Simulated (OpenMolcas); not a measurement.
# Ni³⁺ among point charges: CASSCF and CASPT2 levels and susceptibility

Aim: the splitting of the states of Ni³⁺ in the field of 4 point charges, its lowest levels with spin-orbit coupling and its magnetic susceptibility.

Method: state-averaged CASSCF and CASPT2, spin-orbit coupling by RASSI with atomic mean-field integrals. Code: OpenMolcas 26.06.

## Step 1: Starting point

- Species: Ni³⁺ (nickel, Z = 28, 25 electrons)
- Basis: ANO-RCC-VDZP [5s4p2d1f], 34 functions
- Scalar Hamiltonian: DKH2, point nucleus
- Inactive shells: 1s 2s 2p 3s 3p
- Active space: 7 electrons in 5 orbitals (3d)
- Some configurations of this space: 3d7
- Orbitals: optimised for each spin and parity, averaged over all roots

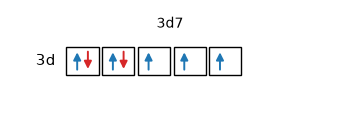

The shells outside the core, filled by Hund's rule for the drawing.

The ion sits among 4 point charges of -1.95 e arranged as a tetrahedron (Td), 1.82 Å from the ion.

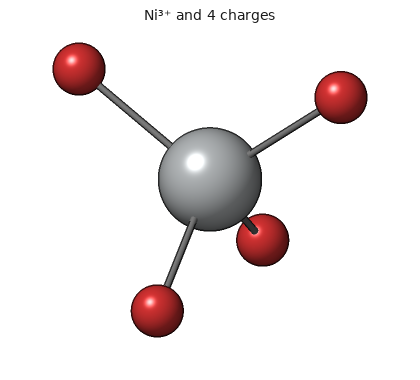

The ion and the point charges (red).

The work runs as a chain of OpenMolcas steps in one folder; each step below is one input file. Labels, J, g values, rates, χT and fits are worked out afterwards by a script from the matrices that RASSI stores.

## Step 2: One- and two-electron integrals

a.inp reads:

```
&GATEWAY
Coord
1

Ni 0.0 0.0 0.0
Basis=ANO-RCC-VDZP
Group=NoSym
NoMove
AngMom=0.0 0.0 0.0
AMFI
XField
4 Angstrom 0
1.050777 1.050777 1.050777 -1.950000
1.050777 -1.050777 -1.050777 -1.950000
-1.050777 1.050777 -1.050777 -1.950000
-1.050777 -1.050777 1.050777 -1.950000
&SEWARD
```

Run with:

```
$ OMP_NUM_THREADS=1 MOLCAS_MEM=1689 MOLCAS_PROJECT=a pymolcas a.inp > a.log
```

Output:

```text
Basis set label: NI.ANO-RCC...5S4P2D1F.

      Electronic valence basis set:
      ------------------
      Associated Effective Charge  28.000000 au
      Associated Actual Charge     28.000000 au
      Nuclear Model: Point charge

      Shell  nPrim  nBasis  Cartesian Spherical Contaminant
         s      21       5        X
         p      15       4        X
         d      10       2                 X
         f       6       1                 X
                  Relativistic Douglas-Kroll-Hess integrals:
                    - DKH order of Hamiltonian: 2
                    - DKH order of Properties : 0
                  Atomic mean-field integrals
```

## Step 3: Reference wave functions, quartets, 10 roots

a.inp reads:

```
&RASSCF
FileOrb=start.orb
Symmetry=1
Spin=4
nActEl=7 0 0
Inactive=9
Ras2=5
CIRoot=10 10 1
SDav=10
CIMx=300
Iter=120 100
PrWF=0.3
OrbListing=Nothing
MaxOrb=0
>>> COPY $Project.JobIph JOB001
```

Run with:

```
$ OMP_NUM_THREADS=1 MOLCAS_MEM=1689 MOLCAS_PROJECT=a pymolcas a.inp > a.log
```

start.orb holds the contracted functions of the basis, ordered by shell, or the orbitals of the step before.

Output, cut to the lines that bear on the results:

```text
[...]
      Number of active orbitals                  5
[...]
      Spin quantum number                      1.5
[...]
      Active orbitals                            5
[...]
      Number of CSFs                            10
      Number of root(s) required                10
[...]
      Convergence after  9 iterations
[...]
      Natural orbitals and occupation numbers for root  1
      sym 1:   1.000000   1.000000   2.000000   1.000000   2.000000
      Natural orbitals and occupation numbers for root  2
      sym 1:   1.623459   1.000000   1.376541   1.376541   1.623459
      Natural orbitals and occupation numbers for root  3
      sym 1:   1.177316   1.000000   1.822684   1.822684   1.177316
::    RASSCF root number  1 Total energy:  -1523.77447608
::    RASSCF root number  2 Total energy:  -1523.76626227
::    RASSCF root number  3 Total energy:  -1523.76626227
[...]
::    RASSCF root number  7 Total energy:  -1523.75979822
::    RASSCF root number  8 Total energy:  -1523.66854030
::    RASSCF root number  9 Total energy:  -1523.66854030
::    RASSCF root number 10 Total energy:  -1523.66854030
```

## Step 4: CASSCF: doublets, 40 roots

a.inp reads:

```
&RASSCF
FileOrb=start.orb
Symmetry=1
Spin=2
nActEl=7 0 0
Inactive=9
Ras2=5
CIRoot=40 40 1
SDav=40
CIMx=300
Iter=120 100
PrWF=0.3
OrbListing=Nothing
MaxOrb=0
>>> COPY $Project.JobIph JOB002
```

Run with:

```
$ OMP_NUM_THREADS=1 MOLCAS_MEM=1689 MOLCAS_PROJECT=a pymolcas a.inp > a.log
```

Output, cut to the lines that bear on the results:

```text
[...]
      Number of active orbitals                  5
[...]
      Spin quantum number                      0.5
[...]
      Active orbitals                            5
[...]
      Number of CSFs                            40
      Number of root(s) required                40
[...]
      Convergence after  7 iterations
[...]
      Natural orbitals and occupation numbers for root  1
      sym 1:   1.224312   1.246774   1.735748   1.121522   1.671644
      Natural orbitals and occupation numbers for root  2
      sym 1:   1.170760   1.148298   1.671644   1.273550   1.735748
      Natural orbitals and occupation numbers for root  3
      sym 1:   1.277937   1.246104   1.523947   1.255457   1.696555
::    RASSCF root number  1 Total energy:  -1523.67038384
::    RASSCF root number  2 Total energy:  -1523.67038384
::    RASSCF root number  3 Total energy:  -1523.66975355
[...]
::    RASSCF root number 27 Total energy:  -1523.62162311
::    RASSCF root number 28 Total energy:  -1523.62162311
::    RASSCF root number 29 Total energy:  -1523.54213678
::    RASSCF root number 30 Total energy:  -1523.54089589
```

## Step 5: RASSI: spin-orbit coupling between the states

a.inp reads:

```
&RASSI
NrOfJobIphs=2 10 40
1 2 3 4 5 6 7 8 9 10
1 2 3 4 5 6 7 8 9 10 11 12 13 14 15 16 17 18 19 20 21 22 23 24 25 26 27
28 29 30 31 32 33 34 35 36 37 38 39 40
IphNames
JOB001
JOB002
EJob
SpinOrbit
DIPRint=1.0
SOCoupling=1000.0
Subsets=2
Property=9
'ANGMOM' 1 'ANGMOM' 2 'ANGMOM' 3 'MLTPL  1' 1 'MLTPL  1' 2 'MLTPL  1' 3
'AMFI' 1 'AMFI' 2 'AMFI' 3
SOProperty=3
'ANGMOM' 1 'ANGMOM' 2 'ANGMOM' 3
```

Output:

```text
SPIN-FREE ENERGIES:
  (Shifted by EMIN (a.u.) =      -1523.7744760786)

 SF State       Relative EMIN(au)   Rel lowest level(eV)    D:o, cm**(-1)      L_eff

     1             0.0000000000        0.0000000000              0.0000         3.0
     2             0.0082138051        0.2235090245           1802.7219         3.0
     3             0.0082138051        0.2235090245           1802.7219         3.0
     4             0.0082138051        0.2235090245           1802.7219         3.0
     5             0.0146778551        0.3994047843           3221.4168         3.0
     6             0.0146778551        0.3994047843           3221.4168         3.0
     7             0.0146778551        0.3994047843           3221.4168         3.0
    11             0.1040922407        2.8324941674          22845.6062         4.0
    12             0.1040922407        2.8324941674          22845.6062         4.0
    13             0.1047225328        2.8496452889          22983.9393         4.0
    14             0.1047225328        2.8496452889          22983.9393         4.0
    15             0.1047225328        2.8496452889          22983.9393         4.0
    16             0.1052371930        2.8636499071          23096.8941         4.0
     8             0.1059357817        2.8826594726          23250.2166         1.0
     9             0.1059357817        2.8826594726          23250.2166         1.0
    10             0.1059357817        2.8826594726          23250.2166         1.0
    17             0.1074529398        2.9239434479          23583.1943         4.0
    18             0.1074529398        2.9239434479          23583.1943         4.0
    19             0.1074529398        2.9239434479          23583.1943         4.0
    20             0.1340529945        3.6477678112          29421.2316         4.0
    21             0.1340529945        3.6477678112          29421.2316         4.0
    22             0.1340529945        3.6477678112          29421.2316         4.0
    23             0.1363288578        3.7096972052          29920.7258         4.8
    24             0.1363288578        3.7096972052          29920.7258         4.8
    25             0.1363288578        3.7096972052          29920.7258         4.8
    26             0.1402437567        3.8162270331          30779.9468         4.7
    27             0.1402437567        3.8162270331          30779.9468         4.7
    28             0.1406622785        3.8276155892          30871.8017         3.8
    29             0.1406622785        3.8276155892          30871.8017         3.8
    30             0.1406622785        3.8276155892          30871.8017         3.8
    31             0.1416107822        3.8534256917          31079.9742         4.4
    32             0.1416107822        3.8534256917          31079.9742         4.4
    33             0.1416107822        3.8534256917          31079.9742         4.4
    34             0.1501825844        4.0866763114          32961.2673         2.3
    35             0.1501825844        4.0866763114          32961.2673         2.3
    36             0.1501825844        4.0866763114          32961.2673         2.3
    37             0.1528529687        4.1593411697          33547.3490         2.5
    38             0.1528529687        4.1593411697          33547.3490         2.5
    39             0.2323392956        6.3222743124          50992.5813         3.0
    40             0.2335801886        6.3560407302          51264.9258         3.0
Eigenvalues of complex Hamiltonian:
   -----------------------------------
  (Shifted by EMIN (a.u.) =      -1523.7744760786)

 SO State       Relative EMIN(au)   Rel lowest level(eV)    D:o, cm**(-1)     J-value

     1            -0.0023042755        0.0000000000              0.0000         3.3
     2            -0.0023042755        0.0000000000              0.0000         3.3
     3            -0.0023042755        0.0000000000              0.0000         3.5
     4            -0.0023042755        0.0000000000              0.0000         3.3
     5             0.0047096752        0.1908593204           1539.3842         3.3
     6             0.0047096752        0.1908593204           1539.3842         3.3
     7             0.0047096752        0.1908593205           1539.3842         3.7
     8             0.0047096752        0.1908593205           1539.3842         3.5
     9             0.0060946339        0.2285459681           1843.3475         3.3
    10             0.0060946339        0.2285459681           1843.3475         3.3
    11             0.0089531509        0.3063301783           2470.7195         2.7
    12             0.0089531509        0.3063301783           2470.7195         2.6
    13             0.0089531509        0.3063301783           2470.7195         2.6
    14             0.0089531509        0.3063301783           2470.7195         2.5
    15             0.0091045455        0.3104498359           2503.9468         2.7
    16             0.0091045455        0.3104498359           2503.9468         2.7
    17             0.0110609474        0.3636862420           2933.3274         3.1
    18             0.0110609474        0.3636862420           2933.3274         3.1
    19             0.0145942482        0.4598322564           3708.7973         2.5
    20             0.0145942482        0.4598322564           3708.7973         2.5
    21             0.0145942482        0.4598322564           3708.7973         2.5
    22             0.0145942482        0.4598322564           3708.7973         2.5
    23             0.0176095704        0.5418833518           4370.5840         2.1
    24             0.0176095704        0.5418833518           4370.5840         2.1
    25             0.0191038281        0.5825441769           4698.5357         1.3
    26             0.0191038281        0.5825441769           4698.5357         1.4
    27             0.0191038281        0.5825441769           4698.5357         1.7
    28             0.0191038281        0.5825441769           4698.5357         1.7
    29             0.1014725195        2.8239104523          22776.3738         3.6
    30             0.1014725195        2.8239104523          22776.3738         3.6
    31             0.1015677979        2.8265031084          22797.2850         3.4
    32             0.1015677979        2.8265031084          22797.2850         4.1
    33             0.1015677979        2.8265031084          22797.2850         3.4
    34             0.1015677979        2.8265031084          22797.2850         3.4
    35             0.1039030672        2.8900490238          23309.8174         2.4
    36             0.1039030672        2.8900490238          23309.8174         1.8
    37             0.1039030672        2.8900490238          23309.8174         1.6
    38             0.1039030672        2.8900490238          23309.8174         2.2
    39             0.1039347715        2.8909117434          23316.7757         2.0
    40             0.1039347715        2.8909117434          23316.7757         2.0
    41             0.1049520763        2.9185940168          23540.0483         3.7
Weights of the five most important spin-orbit-free states for each spin-orbit state.

 SO State  Total energy (au)           Spin-free states, spin, and weights
 -------------------------------------------------------------------------------------------------------
    1        -0.002304       1 1.5  0.8219    3 1.5  0.0833    4 1.5  0.0630    2 1.5  0.0223    5 1.5  0.0025
    2        -0.002304       1 1.5  0.8219    2 1.5  0.0931    4 1.5  0.0545    3 1.5  0.0210    7 1.5  0.0024
    3        -0.002304       1 1.5  0.8219    4 1.5  0.0795    2 1.5  0.0622    3 1.5  0.0270    7 1.5  0.0025
    4        -0.002304       1 1.5  0.8219    3 1.5  0.0936    2 1.5  0.0472    4 1.5  0.0279    5 1.5  0.0025
    5         0.004710       4 1.5  0.3916    2 1.5  0.2412    3 1.5  0.1654    5 1.5  0.0949    7 1.5  0.0691
    6         0.004710       4 1.5  0.3919    2 1.5  0.2613    3 1.5  0.1451    5 1.5  0.0712    7 1.5  0.0682
    7         0.004710       3 1.5  0.3695    2 1.5  0.2848    4 1.5  0.1441    6 1.5  0.0733    7 1.5  0.0683
    8         0.004710       3 1.5  0.3844    2 1.5  0.2771    4 1.5  0.1368    6 1.5  0.0984    7 1.5  0.0576
    9         0.006095       3 1.5  0.2592    2 1.5  0.2592    4 1.5  0.2592    7 1.5  0.0733    6 1.5  0.0733
   10         0.006095       2 1.5  0.2592    4 1.5  0.2592    3 1.5  0.2592    7 1.5  0.0733    6 1.5  0.0733
   11         0.008953       4 1.5  0.2977    2 1.5  0.2559    1 1.5  0.1613    3 1.5  0.0816    7 1.5  0.0810
   12         0.008953       3 1.5  0.3034    4 1.5  0.2594    1 1.5  0.1613    5 1.5  0.0854    6 1.5  0.0728
```

Time for these steps: 11 s (1 thread of Arm Neoverse V1, shared host).

States without spin-orbit coupling:

| state | degeneracy | E (cm-1) | free-ion L (%) |
| --- | --- | --- | --- |
| 4A2 | 1 | 0 | F (100) |
| 4T2 | 3 | 1803 | F (100) |
| 4T1 | 3 | 3221 | F (100) |
| 2E | 2 | 22846 | G (95) |
| 2T1 | 3 | 22984 | G (96) |
| 2A1 | 1 | 23097 | G (100) |
| 4T1 | 3 | 23250 | P (100) |
| 2T2 | 3 | 23583 | G (99) |
| 2T1 | 3 | 29421 | H (62) |
| 2T2 | 3 | 29921 | H (93) |
| 2E | 2 | 30780 | H (87) |
| 2T1 | 3 | 30872 | H (57) |
| 2T1 | 3 | 31080 | H (78) |
| 2T2 | 3 | 32961 | D (92) |
| 2E | 2 | 33547 | D (87) |
| 2A2 | 1 | 50993 | F (100) |
| 2T2 | 3 | 51265 | F (100) |
| 2T1 | 3 | 51537 | F (100) |
| 2E | 2 | 79347 | D (100) |
| 2T2 | 3 | 79445 | D (100) |

With spin-orbit coupling:

```
E (cm-1)  Degeneracy  Label  2S+1               g
     0.0           4     Γ8     4                
    1539           4     Γ8     4                
    1843           2     Γ6     4  0.99 0.99 0.99
    2471           4     Γ8     4                
    2504           2     Γ7     4  3.80 3.80 3.80
    2933           2     Γ6     4  1.01 1.01 1.01
    3709           4     Γ8     4                
    4371           2     Γ7     4  1.80 1.80 1.80
    4699           4     Γ8     4                
   22776           2     Γ6     2  3.78 3.78 3.78
   22797           4     Γ8     2                
   23310           4     Γ8     4                
   23317           2     Γ7     4  2.66 2.66 2.66
   23540           4     Γ8     2                
   23663           4     Γ8     4                
   24110           4     Γ8     2                
   24120           2     Γ6     2  1.14 1.14 1.14
   24294           2     Γ6     4  1.99 1.99 1.99
   24642           2     Γ7     2  2.61 2.61 2.61
   29502           4     Γ8     2                
   30037           2     Γ7     2  3.85 3.85 3.85
   30509           4     Γ8     2                
   30615           2     Γ6     2  0.66 0.66 0.66
   30933           4     Γ8     2
```

Principal g values are given for doublets only; a zero marks a field direction without first-order Zeeman splitting.

Powder χT (cm³ K/mol): 3.55 at 2 K, 3.56 at 5 K, 3.56 at 10 K, 3.57 at 20 K, 3.60 at 50 K, 3.66 at 100 K, 3.71 at 150 K, 3.76 at 200 K, 3.82 at 250 K, 3.87 at 300 K.

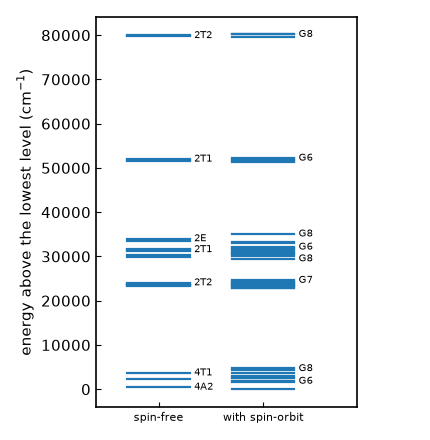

The states in the field without (left) and with (right) spin-orbit coupling.

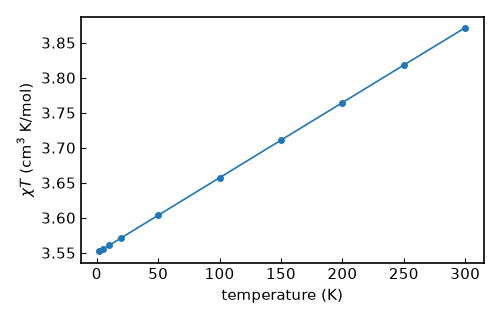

χT against temperature.

Orbitals of the lowest block (energies include the constant potential of the surroundings):

| shell | space | energy (hartree) | mean occupation | ⟨r²⟩ (bohr²) |
| --- | --- | --- | --- | --- |
| 1s | inactive | -307.9491 | 2.000 | 0.00389 |
| 2s | inactive | -37.8272 | 2.000 | 0.0700 |
| 2p | inactive | -32.2883 | 6.000 | 0.0567 |
| 3s | inactive | -4.2149 | 2.000 | 0.629 |
| 3p | inactive | -2.5064 | 6.000 | 0.701 |
| 3d | RAS2 |  | 7.000 | 1.09 |

(Part 1 of 2 ends here.)
